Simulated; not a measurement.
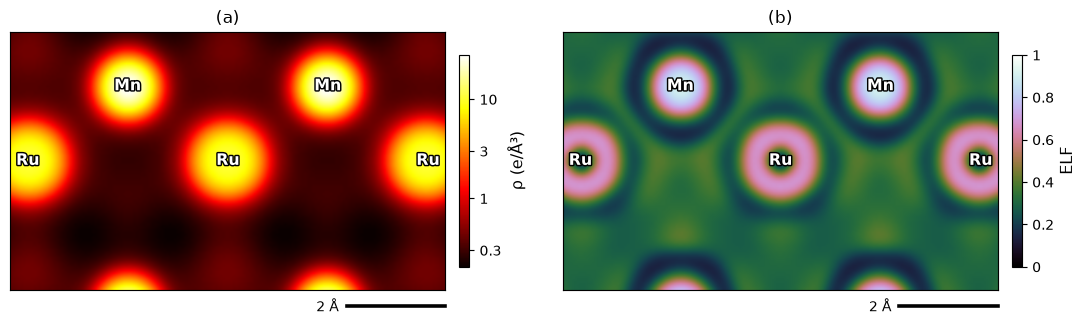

Figure. MnRu. (a) valence electron density; (b) electron localisation function on the (110) plane of the conventional cell.

Space group P-6m2; a structure from a database of computed crystals, not necessarily the ambient phase; computed pressure about −4 GPa in this cell; the program warned that a starting moment wasn't kept; spin-polarised, but the moments vanished.

Level of theory: Kohn-Sham DFT of a periodic cell, PBEsol, built-in PAW.

Core electrons are frozen (PAW), and the valence fields are smoothed inside the atomic spheres.

### What does the map show?

- The section cuts through Ru and Mn sites.
- Mn–Ru (2.54 Å): ρ at the midpoint is about 0.43 e/Å³; the ELF is about 0.35 at the midpoint.
- Between the atoms the lowest density in this plane is 0.2 e/Å³.
- The features right at Ru and Mn lie inside the PAW spheres, where the map follows smoothed inner orbitals and isn't to be read closely.

### Does the calculation make it a metal, or give it a gap?

It is metallic or semimetallic at this level of theory: no gap opens.

A run of the PBEsol single point behind this (2 atoms in its input) needed 14 s on one thread of Intel Xeon at 2.3 GHz, with a peak memory of 0.44 GiB. The command was `dft run input.yaml --threads 1 --pin off --max-ram 3584MiB --backend cpu --events-out ev --progress --plain --runs-dir out`. The host was shared, and the program was a development build.
